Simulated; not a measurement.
# The crystal structure of AlGaP₂

AlGaP₂ (space group P4̄m2, No. 115), with a = 3.859 Å and c = 5.452 Å. Cell and atoms were relaxed with PBEsol.

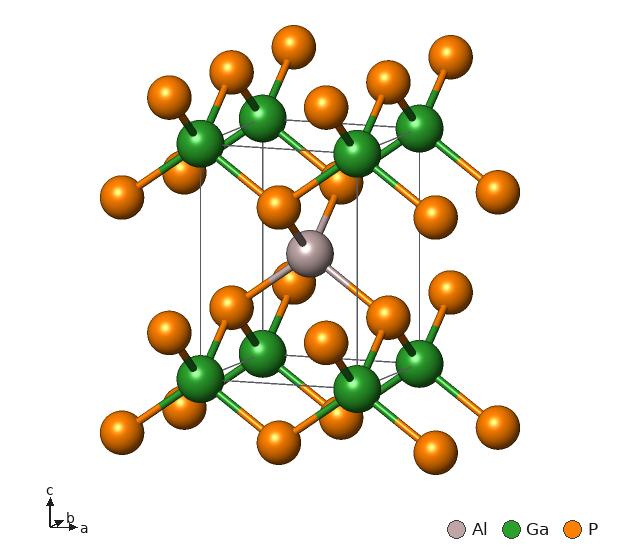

The frame is the conventional cell. Atoms beyond the cell are drawn where they complete the neighbours of those inside.

**By how many P atoms is Al surrounded, and in which shape?** Four P, at the corners of a regular tetrahedron, 2.36 Å away.

**By how many P atoms is Ga surrounded, and in which shape?** Four P, at the corners of a regular tetrahedron, 2.36 Å away.

The run says nothing on whether this crystal structure is the stable one.

Run time: 14 s on 2 threads of Intel Xeon Platinum 8581C at 2.30GHz (Emerald Rapids), shared host (cell relaxation, PBEsol, AlGaP2, 4 atoms, k-mesh 8×8×6, cutoff 420 eV).
